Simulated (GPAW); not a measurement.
# A GW chain in GPAW: BaO2 (I4/mmm)

How does a plane-wave GW calculation on BaO2 (I4/mmm) run from the first input to the gap?

Main program and level: GPAW 26.7.0; LDA and many-body steps on it, plane waves.

## Step 1: The starting structure

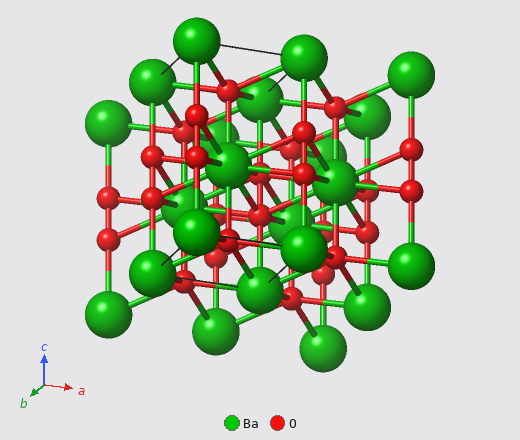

Start, viewed from a free direction; barium green, oxygen red. 2×2×1 cells are drawn. This picture shows the conventional cell, with its axes. Some periodic images of atoms are drawn too.

The cell and positions come from the Crystallography Open Database and are kept as given unless a step says otherwise. Spin-orbit coupling is left out unless a step names it.

## Step 2: Ground state

This step: GPAW 26.7.0; DFT, LDA, plane waves, PAW.

The ground-state density comes first.

run.py

```python
import json
import numpy as np
from gpaw.mpi import world
from ase import Atoms
from gpaw import GPAW, PW, FermiDirac

atoms = Atoms(['Ba', 'O', 'O'],
    cell=[[-1.9008000000, 1.9008000000, 3.3893000000],
      [1.9008000000, -1.9008000000, 3.3893000000],
      [1.9008000000, 1.9008000000, -3.3893000000]],
    scaled_positions=[[0.0000000000, 0.0000000000, 0.0000000000],
      [0.3907000000, 0.3907000000, 0.0000000000],
      [0.6093000000, 0.6093000000, 0.0000000000]],
    pbc=(True, True, True))
calc = GPAW(mode=PW(600),
    xc='LDA',
    kpts={'size': (8, 8, 8), 'gamma': True},
    occupations=FermiDirac(0.001),
    nbands=-7,
    convergence={'density': 1e-6, 'bands': -3},
    maxiter=100,
    txt='gs.txt')
atoms.calc = calc
res = {'energy': atoms.get_potential_energy()}
kpts = calc.get_ibz_k_points()
res['kpts'] = kpts
res['eigenvalues'] = [calc.get_eigenvalues(kpt=k) for k in range(len(kpts))]
res['n_electrons'] = calc.get_number_of_electrons()
calc.write('gs.gpw')

if world.rank == 0:
    with open('result.json', 'w') as f:
        json.dump(res, f, default=lambda x: x.tolist())
```

Command:

```sh
mpirun -n 4 gpaw python run.py
```

Numbers of over 12 decimals in the logs are rounded to 6 here.

What it wrote:

```text
__  _  _
 | _ |_)|_||  |
 |__||  | ||/\| - 26.7.0

Input parameters:
  mode=PW(ecut=600.0),
  convergence={'density': 1e-06, 'bands': -3},
  kpts=MonkhorstPack(size=(8, 8, 8), gamma=True),
  maxiter=100,
  nbands=-7,
  occupations=Occupations(name='fermi-dirac', width=0.001, fixmagmom=False),
  xc=XC(name='LDA')
  [... matrices ...]
Diagonalizing LCAO Hamiltonian
Converting LCAO to pw mode

       O

       O

       Ba

Atoms  # Å, Bohr magnetons
|   | symbol |        x |         y |        z |    initial magnetic moments |
| 0 |     Ba | 0.000000 |  0.000000 | 0.000000 | ( 0.0000,  0.0000,  0.0000) |
| 1 |      O | 0.000000 | -0.000000 | 2.648399 | ( 0.0000,  0.0000,  0.0000) |
| 2 |      O | 0.000000 | -0.000000 | 4.130201 | ( 0.0000,  0.0000,  0.0000) |

Unit cell  # Å
| periodic |         x |         y |         z |  lengths |     angles |
|      yes | -1.900800 |  1.900800 |  3.389300 | 4.325903 | 127.868841 |
|      yes |  1.900800 | -1.900800 |  3.389300 | 4.325903 | 127.868841 |
|      yes |  1.900800 |  1.900800 | -3.389300 | 4.325903 |  76.837597 |

Number of symmetries: 16
Symmetry operations  # r_c * U_cc + t_c -> r_c
|    | kind |            matrix            |
|  0 |  σ   |  1, 1, 1,  0, 0,-1,  0,-1, 0 |
|  1 |  C4  |  1, 1, 1,  0, 0,-1, -1, 0, 0 |
|  2 |  E   |  1, 0, 0,  0, 1, 0,  0, 0, 1 |
|  3 |  σ   |  1, 0, 0,  0, 1, 0, -1,-1,-1 |
|  4 |  σ   |  0, 1, 0,  1, 0, 0,  0, 0, 1 |
|  5 |  C2  |  0, 1, 0,  1, 0, 0, -1,-1,-1 |
|  6 |  C2  |  0, 0, 1, -1,-1,-1,  1, 0, 0 |
|  7 |  S4  |  0, 0, 1, -1,-1,-1,  0, 1, 0 |
|  8 |  C4  |  0, 0,-1,  1, 1, 1,  0,-1, 0 |
|  9 |  σ   |  0, 0,-1,  1, 1, 1, -1, 0, 0 |
| 10 |  σ   |  0,-1, 0, -1, 0, 0,  1, 1, 1 |
| 11 |  C2  |  0,-1, 0, -1, 0, 0,  0, 0,-1 |
| 12 |  C2  | -1, 0, 0,  0,-1, 0,  1, 1, 1 |
| 13 |  i   | -1, 0, 0,  0,-1, 0,  0, 0,-1 |
| 14 |  S4  | -1,-1,-1,  0, 0, 1,  1, 0, 0 |
| 15 |  C2  | -1,-1,-1,  0, 0, 1,  0, 1, 0 |

BZ-sampling:
  Number of BZ points: 512
  Number of IBZ points: 59

  Monkhorst-Pack size: [8, 8, 8]
  Monkhorst-Pack shift: [0.0625, 0.0625, 0.0625]

K-points  # in reciprocal-cell coordinates
|     |                                coordinates |     weight |
|   0 | (  0.00000000,   0.00000000,   0.00000000) | 0.00195312 |
|   1 | (  0.12500000,  -0.12500000,   0.00000000) | 0.00781250 |
|   2 | (  0.12500000,  -0.12500000,   0.12500000) | 0.00781250 |
|   3 | (  0.12500000,   0.00000000,   0.00000000) | 0.01562500 |
|   4 | (  0.12500000,   0.12500000,  -0.12500000) | 0.00390625 |
|   5 | (  0.25000000,  -0.25000000,   0.00000000) | 0.00781250 |
|   6 | (  0.25000000,  -0.25000000,   0.12500000) | 0.01562500 |
|   7 | (  0.25000000,  -0.25000000,   0.25000000) | 0.00781250 |
|   8 | (  0.25000000,  -0.12500000,   0.00000000) | 0.03125000 |
|   9 | (  0.25000000,  -0.12500000,   0.12500000) | 0.01562500 |
| ... |                                            |            |
|  58 | (  0.50000000,   0.50000000,   0.50000000) | 0.00195312 |

Plane wave coefficients: 1661
Cutoff: 600.0 eV

Spin-components: 1 (collinear spins)
Bands:           18
Projectors:      16
Spin-degeneracy: 2
Datatype:        complex128

  Storage: CPU
  Wave functions: 28_223_712 bytes (7_055_928 per core)
  Projectors: 36_063_632 bytes (9_015_908 per core)
  [... matrices ...]
Parallelization:
  kpt:    4
  domain: 1
  band:   1

Density:
  Valence electrons: 22.0
  Components: 1
  Grid points: [25 25 25]
  Charge: 0.0  # |e|

Potential:
  Grid points: [25 25 25]

species:
  Ba:
    name:    Barium
    Z:       56.0
    valence: 10
    core:    46
    charge:  0.0  # [|e|]
    compensation charges:
      type: gauss
      rc: 0.37  # [Å]
      lmax: 2
    cutoffs:
      filter: 2.06  # [Å]
      core: 2.33  # [Å]
    projectors
    | kind |    occ | energy [eV] | rcut [Å] |
    |   5s |  2.000 |     -33.774 |    1.164 |
    |   6s |  2.000 |      -3.346 |    1.164 |
    |   5p |  6.000 |     -18.813 |    1.164 |
    |    p |        |       0.000 |    1.164 |
    |    d |        |       0.000 |    1.164 |
    |    d |        |      27.211 |    1.164 |

    Using partial waves for Ba as LCAO basis

  O:
    name:    Oxygen
    Z:       8.0
    valence: 6
    core:    2
    charge:  0.0  # [|e|]
    compensation charges:
      type: gauss
      rc: 0.21  # [Å]
      lmax: 2
    cutoffs:
      filter: 1.17  # [Å]
      core: 0.83  # [Å]
    projectors
    | kind |    occ | energy [eV] | rcut [Å] |
    |   2s |  2.000 |     -23.752 |    0.688 |
    |   2p |  4.000 |      -9.195 |    0.598 |
    |    s |        |       3.459 |    0.688 |
    |    p |        |      18.016 |    0.598 |
    |    d |        |       0.000 |    0.619 |

    Using partial waves for O as LCAO basis

Reference energy: -225163.589689  # eV

eigensolver:
  PPCG
  Converge bands: -3
  niter=2

density mixing:
  MSR1-Mixer
  Pratt-step length: 0.05
  Maximum mixing coefficient: 0.75
  Old densities: 10
  SVD Regularization: 0.005
  Good broyden scale: 1.0
  Trust region scale: 1.0
  Backstep threshold: 4.0
  History deletion threshold: 6.0
  Fourier metric: weight=20.0, sigma=0.015

occupation numbers:
  Fermi-Dirac:
    width: 0.0010  # eV

poisson solver:
  ecut: 4800.0  # eV

xc functional:
  name: None

Initialization done in: 0.908 s

convergence criteria:
- Maximum integral of absolute [dens]ity change: 1e-06 electrons / valence electron
- Maximum [total energy] change in last 3 cyles: 0.0005 eV / valence electron
- Maximum integral of absolute [eigenst]ate change: 4e-08 eV^2 / valence electron
maximum number of iterations: 100

SCF iterations
|iter     |     time |      energy | eigst |  dens |
|iter:   1|  |  -20.936182 | +2.05 |       |
|iter:   2|  |  -20.734785 | +0.24 | -1.01 |
|iter:   3|  |  -19.864582 | -0.75 | -1.05 |
|iter:   4|  |  -19.820933 | -1.76 | -1.58 |
|iter:   5|  |  -19.817221 | -1.81 | -2.07 |
|iter:   6|  |  -19.817127c| -2.76 | -2.81 |
|iter:   7|  |  -19.817132c| -3.98 | -3.32 |
|iter:   8|  |  -19.817132c| -5.49 | -4.01 |
|iter:   9|  |  -19.817132c| -6.52 | -4.65 |
|iter:  10|  |  -19.817132c| -7.25 | -5.47 |
|iter:  11|  |  -19.817132c| -8.34c| -6.28c|

Converged in 11 steps
SCF loop duration: 6.665 s (0.606 s/step)
Energy contributions relative to reference atoms: (reference = -225163.589689)
  [... matrices ...]
Energy contributions:
  Kinetic:          16.274752
  Coulomb:         -14.005955
  Zero:              0.269298
  External:          0.000000
  Xc:              -22.355227
  Entropy:          -0.000000
  Spinorbit:         0.000000
  ----------------------------
  Free energy:     -19.817132
  Extrapolated:    -19.817132

dipole moment: (-11.463803, -11.463803, -20.441008)  # |e|*Ang

Fermi level: 7.847
Eigenvalues  # (at kpt = [0.000, 0.000, 0.000])
| band index |      eig [eV] | occ [0-2] |
|          0 |       -19.313 |     2.000 |
|        ... |               |           |
|          3 |        -3.984 |     2.000 |
|          4 |        -3.984 |     2.000 |
|          5 |        -3.984 |     2.000 |
|          6 |         0.490 |     2.000 |
|          7 |         3.384 |     2.000 |
|          8 |         3.384 |     2.000 |
|          9 |         5.705 |     2.000 |
|         10 |         5.705 |     2.000 |
|         11 |        10.081 |     0.000 |
|         12 |        11.343 |     0.000 |
|         13 |        11.956 |     0.000 |
|         14 |        14.106 |     0.000 |
|         15 |        14.159 |     0.000 |
|         16 |        14.766 |     0.000 |
|         17 |        14.766 |     0.000 |

Gap: 1.972 eV
Transition (v -> c):
  (s=0, k=58, n=10, [0.50, 0.50, 0.50]) -> (s=0, k=58, n=11, [0.50, 0.50, 0.50])
No difference between direct/indirect transitions
# Writing to gs.gpw (mode='')
  [... matrices ...]
```

Elapsed: 9.1 s, on 4 MPI ranks of Arm Neoverse V2, shared host; peak memory 0.68 GiB.

This step gave:

```yaml
total_energy: -19.82 eV
gap: 1.972 eV
k_of_the_valence_top: 0.5, 0.5, 0.5
k_of_the_conduction_bottom: 0.5, 0.5, 0.5
least_direct_gap: 1.972 eV
```

The gap is direct, at (0.500, 0.500, 0.500).

## Step 3: Empty states on the mesh, 4×4×4 mesh, 324 bands

The sums over transitions need many empty states on a uniform mesh; this step solves for them.

run.py

```python
import json
import numpy as np
from gpaw.mpi import world
from gpaw import GPAW

calc = GPAW('gs.gpw').fixed_density(kpts={'size': (4, 4, 4), 'gamma': True},
    parallel={'domain': 1, 'band': 1},
    txt='nscf.txt')
calc.diagonalize_full_hamiltonian(nbands=324)
calc.write('full.gpw', mode='all')
res = {}
kpts = calc.get_ibz_k_points()
res['kpts'] = kpts
res['eigenvalues'] = [calc.get_eigenvalues(kpt=k) for k in range(len(kpts))]
res['n_electrons'] = calc.get_number_of_electrons()

if world.rank == 0:
    with open('result.json', 'w') as f:
        json.dump(res, f, default=lambda x: x.tolist())
```

Command:

```sh
mpirun -n 4 gpaw python run.py
```

What it wrote:

```text
Diagonalizing LCAO Hamiltonian
Converting LCAO to pw mode
convergence criteria:
- Maximum integral of absolute [eigenst]ate change: 4e-08 eV^2 / valence electron
maximum number of iterations: 100

SCF iterations
|iter     |     time |      energy | eigst |  dens |
|iter:   1|  |             | +1.98 |       |
|iter:   2|  |             | +0.30 |       |
|iter:   3|  |             | -0.91 |       |
[...]
|iter:   8|  |             | -6.28 |       |
|iter:   9|  |             | -7.23 |       |
|iter:  10|  |             | -8.03c|       |
SCF steps: 10
  __  _  _
 | _ |_)|_||  |
 |__||  | ||/\| - 26.7.0

Input parameters:
  mode=PW(ecut=600.0),
  convergence={'density': 1e-06, 'bands': -3},
  gpts=array([25, 25, 25]),
  kpts=MonkhorstPack(size=(4, 4, 4), gamma=True),
  maxiter=100,
  nbands=18,
  occupations=Occupations(name='fermi-dirac', width=0.001, fixmagmom=False),
  parallel={'domain': 1, 'band': 1},
  xc=XC(name='LDA')
Matrix size: 1661x1661
# Writing to full.gpw (mode='all')
  [... matrices ...]

timing:  # [seconds]
  Total: 17.875  # ━━━━━━━━━━━━━━━━━━━━━━━━━━━━━━━━━━━━━━━━━━━━━━━━━━━━━━━━━━
```

Elapsed: 22 s, on 4 MPI ranks; peak memory 1.6 GiB.

Numbers from this step:

| Property | Result |
| --- | --- |
| gap | 1.972 eV |
| k of the valence top | 0.5, 0.5, 0.5 |
| k of the conduction bottom | 0.5, 0.5, 0.5 |
| least direct gap | 1.972 eV |
| k points computed | 13 |
| lowest point of the top converged band, above the valence top | 182.0630 eV |

On this mesh the gap is 1.972 eV.

## Step 4: Screening and self-energy, 4×4×4 mesh, 146 bands, screening to 120 eV

G0W0 replaces the xc potential by the self-energy, built once from these orbitals. Only a window of levels is corrected, while the sums run over the empty bands that the input names.

This step: G0W0 on LDA, plane waves, PAW.

run.py

```python
import json
import numpy as np
from gpaw.mpi import world
from gpaw.response.g0w0 import G0W0

gw = G0W0('full.gpw',
    filename='gw',
    kpts=[0, 12],
    bands=(9, 13),
    ecut=120,
    nbands=146,
    integrate_gamma='WS',
    ppa=True)
gw.calculate()
res = {mode: {k: v for k, v in r.items() if k != 'sigma_eskwn'}
       for mode, r in gw.all_results.items()}

if world.rank == 0:
    with open('result.json', 'w') as f:
        json.dump(res, f, default=lambda x: x.tolist())
```

Command:

```sh
mpirun -n 4 gpaw python run.py
```

What it wrote:

```text
Using integrator: PointIntegrator
FrequencyGridDescriptor(from 0.000+0.000j to 0.000+27.211j eV, 2 points)
Nonperiodic BCs:  [False False False]
Using integrator: PointIntegrator
FrequencyGridDescriptor(from 0.000+0.000j to 0.000+27.211j eV, 2 points)
Nonperiodic BCs:  [False False False]
  ___  _ _ _
 |   || | | |
 | | || | | |
 |__ ||_____|
 |___|

BZ k-points: Symmetries present (total): 16

  [... matrices ...]
64 k-points: 4 x 4 x 4 Monkhorst-Pack grid + [1/8,1/8,1/8]
13 k-points in the irreducible part of the Brillouin zone
       k-points in crystal coordinates                weights
   0:     0.00000000    0.00000000    0.00000000          1/64
   1:     0.25000000   -0.25000000    0.00000000          4/64
   2:     0.25000000   -0.25000000    0.25000000          4/64
   3:     0.25000000    0.00000000    0.00000000          8/64
   4:     0.25000000    0.25000000   -0.25000000          2/64
   5:     0.25000000    0.25000000    0.25000000          2/64
   6:     0.50000000    0.00000000    0.25000000          8/64
   7:     0.50000000    0.00000000    0.50000000          4/64
   8:     0.50000000    0.25000000    0.25000000         16/64
   9:     0.50000000    0.25000000    0.50000000          8/64
          ...
  12:     0.50000000    0.50000000    0.50000000          1/64

Distributing spins, k-points and bands (1 x 2 x 4) over 4 processes
Number of blocks: 1

Quasi particle states:
k-points (IBZ indices): [0, 12]
Band range: (9, 13)
  [... matrices ...]
Computational parameters:
Plane wave cut-off: 120 eV
Number of bands: 146
Coulomb cutoff: None
Broadening: 0.1 eV

fxc modes: GW
Kernel: RPA
Using Godby-Needs plasmon-pole approximation:
  Fitting energy: i*E0, E0 = 1.000 Hartree
Summing all q:

Calculating screened Coulomb potential
No Coulomb truncation
FrequencyGridDescriptor(from 0.000+0.000j to 0.000+27.211j eV, 2 points)
Removing empty qpoint cache files...

Calculating chi0 body with:
    Ground state adapter containing:
    Number of spins: 1
    Number of kpoints: 64
    Number of irreducible kpoints: 13
    Number of completely occupied states: 11
    Number of partially occupied states: 11
    Occupied states memory: 2.622604 M / cpu

    Linear response parametrization:
    q_c: [0.0, 0.0, 0.0]
    Number of frequency points: 2
    Planewave cutoff: 120.0
    Number of bands: 146
    Number of planewaves: 147
    Broadening (eta): 1e-06
    comm.size: 4
    kncomm.size: 4
    blockcomm.size: 1

    Memory estimate of potentially large arrays:
        chi0_wGG: 0.659454 M / cpu
Integrating chi0 body.

Symmetries of q_c:
    Direct symmetries (Uq -> q): 16
    Indirect symmetries (TUq -> q): 0
In total 16 allowed symmetries.

  [... matrices ...]
13 groups of equivalent kpoints. 79.6875% reduction.

Integral kind: response function
Integrating chi0 head and wings.

Symmetries of q_c:
    Direct symmetries (Uq -> q): 16
    Indirect symmetries (TUq -> q): 0
In total 16 allowed symmetries.

  [... matrices ...]
13 groups of equivalent kpoints. 79.6875% reduction.

Integral kind: response function wings

Calculating chi0 body with:
    Ground state adapter containing:
    Number of spins: 1
    Number of kpoints: 64
    Number of irreducible kpoints: 13
    Number of completely occupied states: 11
    Number of partially occupied states: 11
    Occupied states memory: 2.622604 M / cpu

[... the further q-points ...]

Results:
f:      Occupation numbers
eps:     KS-eigenvalues [eV]
vxc:     KS vxc [eV]
exx:     Exact exchange [eV]
sigma:   Self-energies [eV]
dsigma:  Self-energy derivatives
Z:       Renormalization factors
qp:      QP-energies [eV]

k-point 0 (0): (0.000, 0.000, 0.000)                GW
band       f     eps     vxc     exx   sigma  dsigma       Z      qp
                                                                   GW
   9   1.000   5.705 -18.693 -24.187   4.335  -0.284   0.779   4.801
  10   1.000   5.705 -18.693 -24.187   4.335  -0.284   0.779   4.801
  11   0.000  10.081 -11.282  -5.851  -3.944  -0.164   0.859  11.359
  12   0.000  11.343 -12.223  -6.831  -3.919  -0.168   0.856  12.605

k-point 1 (12): (0.500, 0.500, 0.500)                GW
band       f     eps     vxc     exx   sigma  dsigma       Z      qp
                                                                   GW
   9   1.000   6.915 -21.180 -26.691   4.597  -0.292   0.774   6.207
  10   1.000   6.915 -21.180 -26.691   4.597  -0.292   0.774   6.207
  11   0.000   8.887 -10.454  -5.375  -3.784  -0.160   0.862  10.004
  12   0.000  11.186 -21.207 -13.602  -4.770  -0.286   0.778  13.390
```

Elapsed: 55 s, on 4 MPI ranks; peak memory 1.4 GiB; 3.6 min of CPU time.

This step gave:

| Quantity | Value |
| --- | --- |
| G0W0 gap on the points computed | 3.798 eV |
| least direct G0W0 gap on the computed points | 3.798 eV |
| Z at the valence top | 0.7743 |
| Z at the conduction bottom | 0.8620 |
| starting gap on the mesh | 1.972 eV |
| k of the valence top | 0.5, 0.5, 0.5 |
| k of the conduction bottom | 0.5, 0.5, 0.5 |

The gap on the mesh goes from 1.97 eV to 3.80 eV, a correction of +1.83 eV.

Limits: finite bands, cutoff and mesh; no spin-orbit coupling. v1 is the top filled band, c1 the lowest empty one. Levels before and after the correction, in eV, zero at the valence-band top of each column:

|  | conduction bottom | valence top |
| --- | --- | --- |
| Kohn-Sham | 1.97 | 0.00 |
| G0W0 | 3.80 | 0.00 |

|  | level | energy (eV) |
| --- | --- | --- |
| Kohn-Sham | (0.5 0.5 0.5) v2-v1 | 0.000 |
| Kohn-Sham | (0.5 0.5 0.5) c1 | 1.972 |
| Kohn-Sham | (0.5 0.5 0.5) c2 | 4.271 |
| G0W0 | (0.5 0.5 0.5) v2-v1 | 0.000 |
| G0W0 | (0.5 0.5 0.5) c1 | 3.798 |
| G0W0 | (0.5 0.5 0.5) c2 | 7.183 |

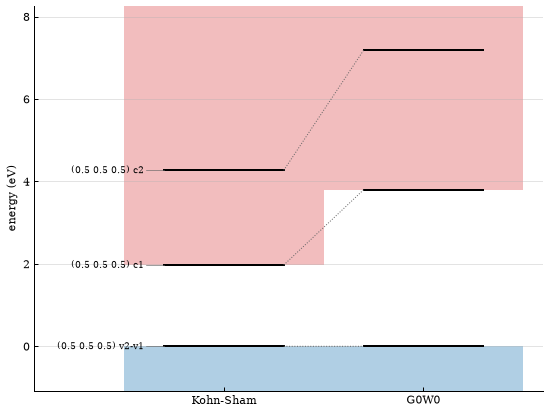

Levels before and after the correction. Shaded: valence and conduction bands.

## Step 5: Where the time went

Times are wall times on 4 MPI ranks of Arm Neoverse V2, shared host, good to a factor of about two.

| step | time | share | memory (GiB) |
| --- | --- | --- | --- |
| ground state | 9.1 s | 11 % | 0.68 |
| empty states on the mesh | 22 s | 25 % | 1.6 |
| screening and self-energy | 55 s | 64 % | 1.4 |

## Step 6: Results

```yaml
lda_gap: 1.97 eV, direct
g0w0_gap_on_the_mesh: 3.80 eV
gw_settings: 4×4×4 mesh, 146 bands, screening to 120 eV, Godby-Needs plasmon pole
known_limits: not at the basis limit; no spin-orbit coupling
```

In words: G0W0 moves the gap on the mesh from 1.97 eV to 3.80 eV (+1.83 eV), with Z of 0.77 and 0.86 at the edges. Only 2 of the mesh's irreducible points were corrected, so a valley elsewhere could overtake. The dearest step here is «screening and self-energy». Bands and cutoff are finite, so the gap is not at the basis limit. The miss can reach some tenths of an eV and take either sign; the mesh is an error of its own. These stock PAW sets were not made for GW. In the G0W0 run levels were corrected at 2 k points alone, so a gap called «on the mesh» is the least over those, and an edge elsewhere would be missed. The many-body steps are scalar-relativistic: spin-orbit coupling is not in them.

[Paths, hosts, dates, memory and timing lines, banners, echoed tables and standing remarks are left out of the program output.]

[Logs are printed without paths, hosts, clocks, repeated set-up lines and the standing remarks that a program may print on its own settings, such as how far it seeks lower states.]

[Runs of the session that timed out or met a known fault of the program may be left out.]

[Hosts, paths, dates, database ids (printed as entryN), source tags and the programs' standing remarks are cut or masked in the printed files.]
